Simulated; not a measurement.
# W: how the functional changes the phonons

Tungsten (W, space group Im3̄m, No. 229). Each set was computed at the lattice constants that its functional gives at zero pressure. Both runs share their settings: phonons by linear response on a 4 × 4 × 4 mesh of wavevectors (a plane-wave cutoff of 420 eV and 24 × 24 × 24 k-points).

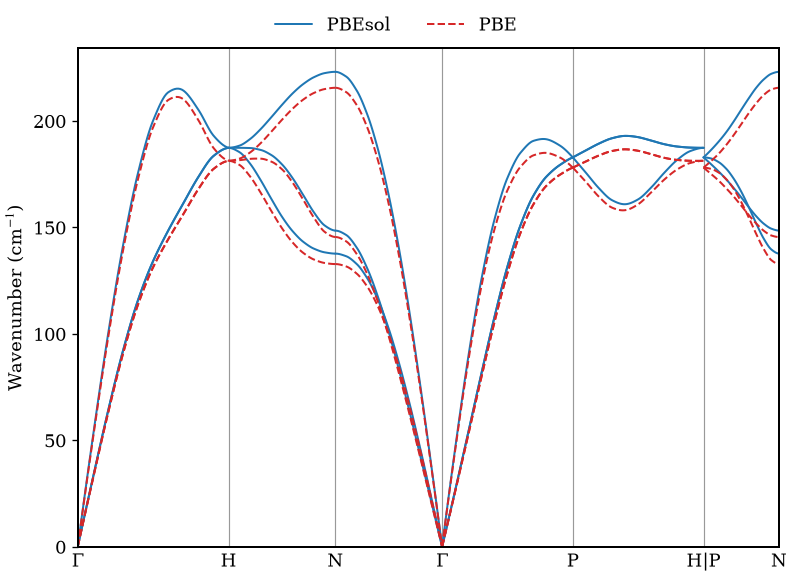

```
functional  lattice constants  highest frequency on the path
    PBEsol        a = 3.154 Å                       223 cm⁻¹
       PBE        a = 3.184 Å                       216 cm⁻¹
```

PBEsol has the smaller cell and the higher top frequency, PBE the larger cell and the lower: 2.8 % more volume goes with a top frequency 3.4 % lower. At H the lowest branch lies at 187 cm⁻¹ (PBEsol) and 181 cm⁻¹ (PBE).

Measured cost of the runs behind these results (DFPT phonons, W, 1 atom, k-mesh 24×24×24, cutoff 420 eV, q-mesh 4×4×4), on shared hosts:

| level | hardware | wall time |
| --- | --- | --- |
| PBEsol | 4 threads of AMD EPYC 9R14 (Zen 4) | 2.9 min |
| PBE | 4 threads of Arm Neoverse V2 | 3.7 min |
